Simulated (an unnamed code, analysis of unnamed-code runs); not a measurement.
# SiO2 (P3_121): V_O (F centre), q = 0

One charge state (0) of a vacancy in SiO2 (P3_121), run in a cell of 54 host atoms with 1 O taken out.

Calculated with the unnamed code; plane-wave PAW DFT, PBE; relaxation and single points of a defect supercell.

## 1. Set-up

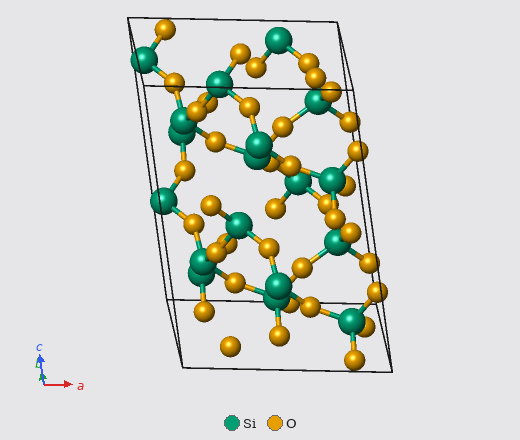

The starting structure, seen from a free direction (silicon teal, oxygen orange). Bonds to atoms that aren't drawn are left out. Some periodic images of atoms are drawn too.

The cell holds 53 atoms: 18 Si and 35 O. Its edges and angles: a = 8.697 Å, b = 8.697 Å, c = 11.019 Å, α = 90.0°, β = 90.0°, γ = 120.0°. It derives from SiO2 (space group P3_121). Nearest the centre at fractional (0.476, 0.366, 0.564): Si35 at 1.63 Å, Si29 at 1.63 Å, O17 at 2.63 Å, O41 at 2.65 Å, O37 at 2.65 Å, O38 at 2.65 Å, O19 at 2.68 Å, O49 at 2.68 Å.

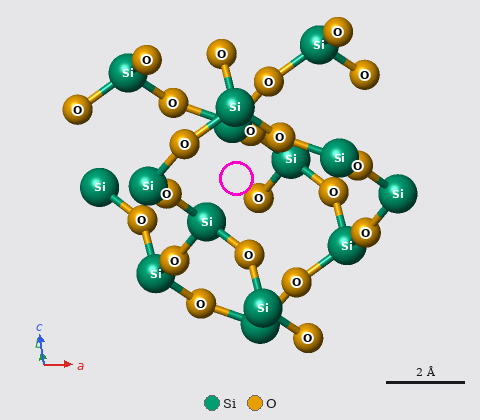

The atoms within 5 Å of the centre. A ring marks the centre wherever it is empty.

Coordinates:

```xyz
53
Lattice="7.5315 4.3483 0.0000 -7.5315 4.3483 0.0000 0.0000 0.0000 11.0190" Properties=species:S:1:pos:R:3 pbc="T T T"
Si   -5.1386    4.3483    1.8365
Si   -0.1176    4.3483    1.8365
Si    4.9035    4.3483    1.8365
Si   -1.1965    2.0724    3.6730
Si   -3.7070    6.4207    3.6730
Si    1.3140    6.4207    3.6730
Si   -3.7070    2.2760    0.0000
Si    1.3140    2.2760    0.0000
Si   -1.1965    6.6243    0.0000
O     1.4394    1.1116    1.1312
O    -1.0711    5.4599    1.1312
O     3.9499    5.4599    1.1312
O    -4.1929    5.0391    2.9677
O     0.8281    5.0391    2.9677
O     5.8492    5.0391    2.9677
O    -2.2676    2.5460    4.8042
O     2.7535    2.5460    4.8042
O     0.2430    6.8943    4.8042
O     0.2430    1.8024    4.3783
O    -2.2676    6.1507    4.3783
O     2.7535    6.1507    4.3783
O    -1.0711    3.2367    2.5418
O     3.9499    3.2367    2.5418
O     1.4394    7.5851    2.5418
O    -4.1929    3.6576    0.7053
O     0.8281    3.6576    0.7053
O     5.8492    3.6576    0.7053
Si   -5.1386    4.3483    7.3460
Si   -0.1176    4.3483    7.3460
Si    4.9035    4.3483    7.3460
Si   -1.1965    2.0724    9.1825
Si   -3.7070    6.4207    9.1825
Si    1.3140    6.4207    9.1825
Si   -3.7070    2.2760    5.5095
Si    1.3140    2.2760    5.5095
Si   -1.1965    6.6243    5.5095
O     1.4394    1.1116    6.6407
O    -1.0711    5.4599    6.6407
O     3.9499    5.4599    6.6407
O    -4.1929    5.0391    8.4772
O     0.8281    5.0391    8.4772
O     5.8492    5.0391    8.4772
O    -2.2676    2.5460   10.3136
O     2.7535    2.5460   10.3136
O     0.2430    6.8943   10.3136
O     0.2430    1.8024    9.8878
O    -2.2676    6.1507    9.8878
O     2.7535    6.1507    9.8878
O    -1.0711    3.2367    8.0513
O     3.9499    3.2367    8.0513
O     1.4394    7.5851    8.0513
O    -4.1929    3.6576    6.2148
O     5.8492    3.6576    6.2148
```

Known beforehand: the electronic dielectric constant, (2.43, 2.43, 2.45), and the static one, (4.56, 4.56, 4.79), from a response run on this crystal (DFPT, PBE) at that run's own cell.

The cell's shortest repeat is 8.7 Å.

## 2. Relaxing the atoms, PBE

Each atom starts 0.05 Å or so off its site in a random direction. Forces are taken at the zone centre alone.

Input file q0.relax_smeared/input.yaml:

```yaml
crystal:
  lattice:
    - [7.53154114, 4.3483373, 0.0]
    - [-7.53154114, 4.3483373, 0.0]
    - [0.0, 0.0, 5.50947604]
  atoms:
    - { symbol: Si, position: [0.15886244, 0.84113756, 0.33333333] }
    - { symbol: Si, position: [0.49219578, 0.50780422, 0.33333333] }
    - { symbol: Si, position: [0.82552911, 0.17447089, 0.33333333] }
    - { symbol: Si, position: [0.15886244, 0.31772489, 0.66666667] }
    - { symbol: Si, position: [0.49219578, 0.98439156, 0.66666667] }
    - { symbol: Si, position: [0.82552911, 0.65105822, 0.66666667] }
    - { symbol: Si, position: [0.01560844, 0.50780422, 0.0] }
    - { symbol: Si, position: [0.34894178, 0.17447089, 0.0] }
    - { symbol: Si, position: [0.68227511, 0.84113756, 0.0] }
    - { symbol: O, position: [0.22337771, 0.0322577, 0.20531606] }
    - { symbol: O, position: [0.55671104, 0.69892437, 0.20531606] }
    - { symbol: O, position: [0.89004437, 0.36559103, 0.20531606] }
    - { symbol: O, position: [0.30107563, 0.85778667, 0.53864939] }
    - { symbol: O, position: [0.63440897, 0.52445334, 0.53864939] }
    - { symbol: O, position: [0.9677423, 0.19112001, 0.53864939] }
    - { symbol: O, position: [0.14221333, 0.44328896, 0.87198273] }
    - { symbol: O, position: [0.47554666, 0.10995563, 0.87198273] }
    - { symbol: O, position: [0.80887999, 0.77662229, 0.87198273] }
    - { symbol: O, position: [0.22337771, 0.19112001, 0.79468394] }
    - { symbol: O, position: [0.55671104, 0.85778667, 0.79468394] }
    - { symbol: O, position: [0.89004437, 0.52445334, 0.79468394] }
    - { symbol: O, position: [0.30107563, 0.44328896, 0.46135061] }
    - { symbol: O, position: [0.63440897, 0.10995563, 0.46135061] }
    - { symbol: O, position: [0.9677423, 0.77662229, 0.46135061] }
    - { symbol: O, position: [0.14221333, 0.69892437, 0.12801727] }
    - { symbol: O, position: [0.47554666, 0.36559103, 0.12801727] }
    - { symbol: O, position: [0.80887999, 0.0322577, 0.12801727] }
  supercell: [1, 1, 2]
  defects: [{ vacancy: 52 }]
basis:
  ecutwfc: 420
  xc_grid: 2
hamiltonian:
  xc: pbe
kpoints:
  mp_grid: { grid: [1, 1, 1] }
scf:
  occupations: { method: fermi_dirac, width: 0.01 }
  max_iter: 100
output:
  forces: true
  charged_corrections: { epsilon: [2.43, 2.43, 2.45], static_epsilon: [4.56, 4.56, 4.79] }
relax:
  f_tol: 0.01
  max_steps: 80
  random_displacement: { amplitude: 0.05, seed: 7 }
checkpoint:
  write: "../q0.relax_smeared.run"
  compress: false
  write_wavefunctions: true
  write_every: 100000
```

Command:

```console
dft run input.yaml --threads 4 --pin off --max-ram 7536MiB --backend cpu --events-out ev --progress --plain --runs-dir out
```

Numbers of over 12 decimals in the logs are rounded to 6 here.

Log:

```text
[... repeated set-up lines and file paths are left out, and long positions are rounded to six places ...]
Engine: dft, x86_64-unknown-linux-gnu
Pseudopotentials: kind: paw
Pseudopotential: Si, paw, valence charge 4, recommended cutoff 420 eV (normal), Si.paw
Pseudopotential: O, paw, valence charge 6, recommended cutoff 420 eV (normal), O.paw
Functional definition: PBE
  parameter kappa = 0.804
  parameter beta = 0.066725
  exchange = pbe_x(kappa = kappa, mu = beta*pi^2/3)
  correlation = pbe_c(beta = beta)
Crystal: 53 atoms, lattice volume = 721.734 Å³
Basis set: ecut = 420 eV, 14155 PW (Γ), exchange–correlation on 120×120×150 points (8 copies of the dense FFT grid, shifted against one another)
Bands: 194, of which v1, the nominal top of the filled ones, is band 141 counted from 1 (140 counted from 0)
Symmetry: 1 space group operations
k-points: 1
Non-local potential: Si, projectors of the file, l = 0: 2, l = 1: 2, l = 2: 2
Non-local potential: O, projectors of the file, l = 0: 2, l = 1: 2, l = 2: 1
PAW form: soft (Blöchl's): semilocal exchange-correlation on the pseudo side does not see the compensation charge
PAW one-centre angular grid: Si, 110 points (default); XC on 64 Gauss nodes
PAW one-centre angular grid: O, 110 points (default); XC on 64 Gauss nodes
Initial density: superposition of atomic densities (neutral atoms: chi_scale 0, normalization atom), corrected by the library's trained network
Initial wavefunctions: pseudopotential atomic-orbital guess
Functional: x = pbe(κ = 0.804, μ = 0.219515), c = pbe(β = 0.066725)
SCF iter   1: F=—  HF=-31360.682193 eV  |F-HF|=—  |Δ(HF+E_count)|=         —  Δρ=2.08e-3  dr2=3.93e-2  ethr=1.77e-3  ⟨swp⟩=6.0  Hψ=945  notcnv=0  defer=23
preconditioner: auto → Resta (q_TF=auto, 2.333 Å⁻¹)  ε∞=3.0  [insulator: Δε(μ)=3.869 eV  Ē_g=16.375 eV  σ=0.010 eV  W_gap=1.00  n_scr=158 (ndim 8)  ℏωp=23.2 eV  f_vac=0.144  D(μ)=0.00/eV (n_scr^D=0)  ε∞_Penn≈3.0]
SCF iter   2: F=—  HF=-31360.685022 eV  |F-HF|=—  |Δ(HF+E_count)|=   2.83e-3  Δρ=9.42e-4  dr2=7.70e-3  ethr=1.39e-5  ⟨swp⟩=3.0  Hψ=337  notcnv=0  defer=48
SCF iter   3: F=—  HF=-31360.687246 eV  |F-HF|=—  |Δ(HF+E_count)|=   2.22e-3  Δρ=3.81e-4  dr2=1.78e-3  ethr=2.73e-6  ⟨swp⟩=2.0  Hψ=248  notcnv=0  defer=48
SCF iter   4: F=—  HF=-31360.688082 eV  |F-HF|=—  |Δ(HF+E_count)|=   8.37e-4  Δρ=1.28e-4  dr2=1.26e-4  ethr=6.30e-7  ⟨swp⟩=2.0  Hψ=257  notcnv=0  defer=48
SCF iter   5: F=—  HF=-31360.688150 eV  |F-HF|=—  |Δ(HF+E_count)|=   6.71e-5  Δρ=6.92e-5  dr2=2.60e-5  ethr=4.45e-8  ⟨swp⟩=2.0  Hψ=278  notcnv=0  defer=48
SCF iter   6: F=—  HF=-31360.688150 eV  |F-HF|=—  |Δ(HF+E_count)|=   5.94e-7  Δρ=1.98e-5  dr2=2.51e-6  ethr=9.20e-9  ⟨swp⟩=2.0  Hψ=286  notcnv=0  defer=48
SCF iter   7: F=-31360.688152 eV  HF=-31360.688152 eV  |F-HF|=1.94e-7  |Δ(HF+E_count)|=   1.53e-6  Δρ=5.21e-6  dr2=2.54e-7  ethr=8.87e-10  ⟨swp⟩=4.0  Hψ=577  notcnv=0
SCF 1 converged in 7 iterations: F = -31360.688152 eV  dr2 = 2.54e-7
  greatest PAW one-centre occupation: 0.866 electrons in one spin orbital (limit 2), on the O atom at site 24 (counted from 0), in its partial waves of l = 0
relax step   1: F+E_penalty+E_count = -31360.68815193 eV  Δ(F+E_penalty+E_count) = +0.000e0 eV  max|allowed force component| = 3.967e0 eV/Å  Δτ_max = 0.0000 Å  (7 SCF iters, dr2 threshold 2.50e-6 eV, accepted)
[... the SCF cycles and remarks between the steps are left out from here to the last step ...]
relax step   2: F+E_penalty+E_count = -31362.09059953 eV  Δ(F+E_penalty+E_count) = -1.402e0 eV  max|allowed force component| = 2.444e0 eV/Å  Δτ_max = 0.1663 Å  (6 SCF iters, dr2 threshold 1.00e-4 eV, accepted)
relax step   3: F+E_penalty+E_count = -31363.00450987 eV  Δ(F+E_penalty+E_count) = -9.139e-1 eV  max|allowed force component| = 4.825e-1 eV/Å  Δτ_max = 0.2000 Å  (6 SCF iters, dr2 threshold 1.00e-4 eV, accepted)
relax step   4: F+E_penalty+E_count = -31363.10880412 eV  Δ(F+E_penalty+E_count) = -1.043e-1 eV  max|allowed force component| = 3.977e-1 eV/Å  Δτ_max = 0.2000 Å  (7 SCF iters, dr2 threshold 1.45e-5 eV, accepted)
relax step   5: F+E_penalty+E_count = -31363.14765534 eV  Δ(F+E_penalty+E_count) = -3.885e-2 eV  max|allowed force component| = 9.415e-2 eV/Å  Δτ_max = 0.1171 Å  (6 SCF iters, dr2 threshold 9.88e-6 eV, accepted)
relax step   6: F+E_penalty+E_count = -31363.15057815 eV  Δ(F+E_penalty+E_count) = -2.923e-3 eV  max|allowed force component| = 4.159e-2 eV/Å  Δτ_max = 0.0219 Å  (6 SCF iters, dr2 threshold 5.54e-7 eV, accepted)
relax step   7: F+E_penalty+E_count = -31363.15113612 eV  Δ(F+E_penalty+E_count) = -5.580e-4 eV  max|allowed force component| = 4.189e-3 eV/Å  Δτ_max = 0.0160 Å  (7 SCF iters, dr2 threshold 1.08e-7 eV, accepted)
iter 1 solved again at ethr=8.50e-12 eV; its pass at ethr=3.10e-3 eV (dr2=2.40e-8 eV) is discarded
SCF iter   1: F=—  HF=-31363.151183 eV  |F-HF|=—  |Δ(HF+E_count)|=         —  Δρ=2.54e-6  dr2=2.52e-8  ethr=8.50e-12  ⟨swp⟩=2.0  Hψ=648  notcnv=0  defer=49
SCF iter   2: F=-31363.151136 eV  HF=-31363.151136 eV  |F-HF|=1.18e-9  |Δ(HF+E_count)|=   4.66e-5  Δρ=1.03e-6  dr2=4.64e-9  ethr=8.50e-12  ⟨swp⟩=4.0  Hψ=621  notcnv=0
SCF 8 converged in 2 iterations: F = -31363.151136 eV  dr2 = 4.64e-9
relax step   8: F+E_penalty+E_count = -31363.15113613 eV  Δ(F+E_penalty+E_count) = -6.632e-9 eV  max|allowed force component| = 4.183e-3 eV/Å  Δτ_max = 0.0000 Å  (2 SCF iters, accepted)
NSCF: frozen V_eff on 1 k-points
the band table was solved once a step of the walk had ended and its energy, with any forces and stress, was formed, with the checks that follow a solve (995 applications of the Hamiltonian). They found nothing against the state; [...]
SCF converged after 2 iterations
Free energy (F): -31363.151136 eV
Harris-Foulkes:  -31363.151136 eV  (|F-HF|=1.18e-9)
Internal energy: -31363.151136 eV  (E = F + TS)
E sigma→0 (E₀):  -31363.151136 eV
Fermi energy:    5.023504 eV
--- Per-component energies (eV) ---
  E_band       = -1358.009480
  E_kinetic    = 7039.564299
  E_local      = -18099.621582  (includes V_loc(G=0)·N_el)
  E_nonlocal   = 2108.269454
  E_hartree    = 6546.909865
  E_xc         = -3594.009567
  E_vxc        = -4161.932996  (∫ρ·V_xc dr)
  E_paw        = -14799.939017  (= ΣΔE_a)
  E_vpaw       = -1338.199603  (= ΣTr[D̂ρ^β])
  E_aug_tail   = 0.090739  (compensation charges beyond the density's cutoff)
  E_ewald      = -10564.415328
  E_smearing   = -0.000000  (= −TS)
  E_closure    = 0.000000  (closes the sum)
  Σ components = -31363.151136   (vs F -31363.151136, Δ=0.00e0)
--- Forces (eV/Å), atoms counted from 1 ---
  atom   1  Si    -0.00044276     0.00148990    -0.00180230
  atom   2  Si     0.00227307    -0.00026705     0.00031299
  [... 11 atoms left out ...]
  atom  14  O     -0.00133313    -0.00156153    -0.00233044
  [... 2 atoms left out ...]
  atom  17  O      0.00321896    -0.00142995    -0.00313144
  atom  18  O      0.00030976     0.00213190    -0.00245251
  atom  19  O     -0.00350810    -0.00023433    -0.00205417
  [... 9 atoms left out ...]
  atom  29  Si     0.00339491    -0.00115545    -0.00145316
  [... 5 atoms left out ...]
  atom  35  Si    -0.00111283     0.00287546     0.00296507
  [... 1 atom left out ...]
  atom  37  O     -0.00093844     0.00041603    -0.00200609
  atom  38  O     -0.00290256     0.00157144     0.00187601
  [... 2 atoms left out ...]
  atom  41  O      0.00056572     0.00368244     0.00418306
  [... 7 atoms left out ...]
  atom  49  O     -0.00140939     0.00108994     0.00192246
  [... 4 atoms left out ...]
  max |Σ_I F_I| component: 1.32e-5 eV/Å
--- Band table (eV) ---
  k-point 0: bands = ["-17.2876", "-16.8784", "-16.8523", "-16.7911", [... 186 left out ...] "13.3487", "13.3889", "13.4420", "13.4660"]
--- Relaxed structure (8 steps of the walk, 8 accepted, 0 SCFs on fresh bases) ---
  F+E_penalty+E_count = -31363.15113613 eV   max|allowed force component| = 4.183e-3 eV/Å
  atoms:
    - { symbol: Si, position: [0.163363, 0.840914, 0.166627] }
    - { symbol: Si, position: [0.488374, 0.506137, 0.165373] }
    [... 11 atoms left out ...]
    - { symbol: O, position: [0.630077, 0.525283, 0.269002] }
    [... 2 atoms left out ...]
    - { symbol: O, position: [0.487436, 0.141987, 0.438177] }
    - { symbol: O, position: [0.813764, 0.804038, 0.415588] }
    - { symbol: O, position: [0.235003, 0.222450, 0.417455] }
    [... 9 atoms left out ...]
    - { symbol: Si, position: [0.486638, 0.465278, 0.649535] }
    [... 5 atoms left out ...]
    - { symbol: Si, position: [0.363873, 0.201013, 0.516934] }
    [... 1 atom left out ...]
    - { symbol: O, position: [0.231713, 0.035954, 0.606459] }
    - { symbol: O, position: [0.549802, 0.648231, 0.572129] }
    [... 2 atoms left out ...]
    - { symbol: O, position: [0.641471, 0.503466, 0.751402] }
    [... 7 atoms left out ...]
    - { symbol: O, position: [0.305915, 0.427793, 0.722819] }
    [... 4 atoms left out ...]
```

Run time: 7.6 s. Hardware: 4 threads of AMD EPYC 9R45, shared host; peak memory 0.83 GiB.

Relaxation path:

```
step  energy less that of the first step (eV)  largest force component (eV/Å)
   1                                   0.0000                          3.9666
   2                                  -1.4024                          2.4439
   3                                  -2.3164                          0.4825
   4                                  -2.4207                          0.3977
   5                                  -2.4595                          0.0941
   6                                  -2.4624                          0.0416
   7                                  -2.4630                          0.0042
   8                                  -2.4630                          0.0042
```

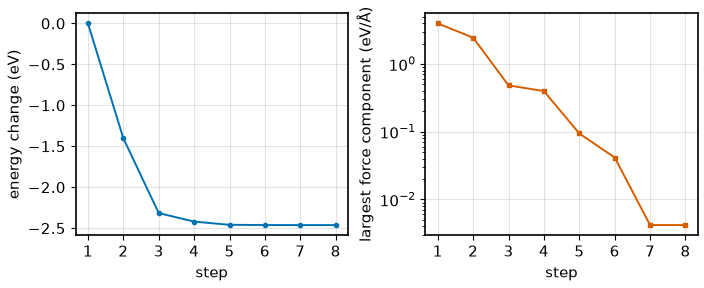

Energy and largest force along the relaxation.

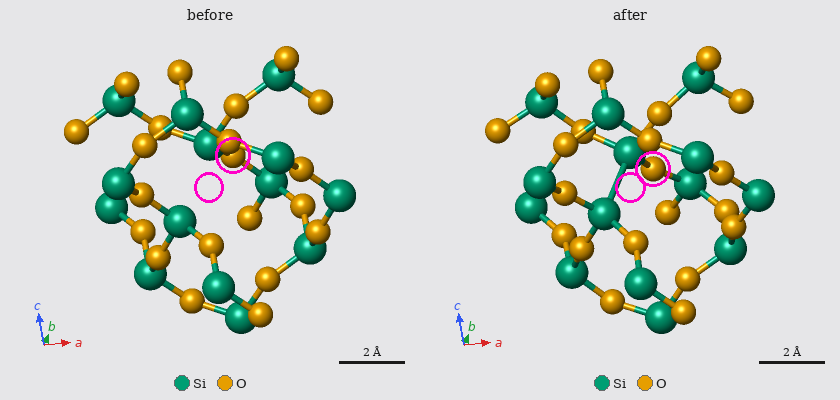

Before and after: the atoms that start within 5 Å of the centre. O38, which moves most, is ringed if it is among them. A ring with no atom in it marks the empty centre.

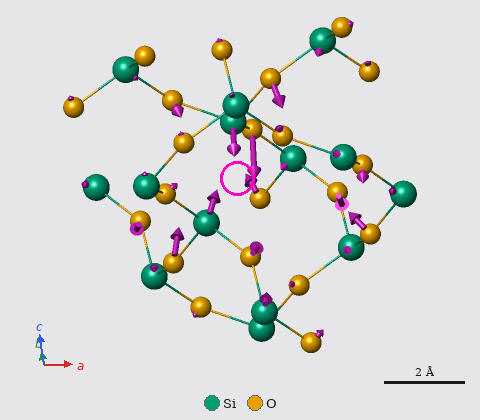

Displacements in the relaxation from the typed sites near the centre, exaggerated, the mean shift taken out; the longest in the cell stands for 0.53 Å. A ring marks the centre wherever it is empty.

The atoms that moved most (Å, from the sites as typed, ahead of the random displacement, the mean shift of all atoms taken out):

```
atom      dx      dy      dz  length
 O38   0.325  -0.245  -0.334   0.527
Si29   0.274  -0.204  -0.186   0.389
 O19  -0.153   0.192   0.224   0.332
 O53   0.097  -0.207   0.225   0.321
 O18  -0.174   0.146  -0.223   0.318
 O41   0.207  -0.055  -0.195   0.290
Si35  -0.092   0.186   0.189   0.281
 O16  -0.199   0.057  -0.153   0.258
```

The largest force component ends at 0.0042 eV/Å, within the tolerance of 0.01 eV/Å. The energy fell by 2.46 eV, counted from the randomly displaced start.

The atoms nearest to the centre after the run:

```
atom  distance (Å)
Si29         1.251
Si35         1.368
 O38         2.209
 O17         2.432
 O19         2.435
 O41         2.460
 O49         2.516
 O37         2.618
```

Among the atoms that came to bonding distance: Si35–Si29 2.47 Å (from 3.12).

[end of part 1 of 2]

[Logs are printed without paths, hosts, clocks, repeated set-up lines and the standing remarks that a program may print on its own settings, such as how far it seeks lower states.]

[Hosts, paths, dates, database ids (printed as entryN), source tags and the programs' standing remarks are cut or masked in the printed files.]

[A defect's name tells the site on which it was built; relaxed atoms can leave that site.]

[For some hosts the program warned that the k-mesh of the response run may be too coarse for force constants and the static dielectric constant; such warnings are not shown here.]
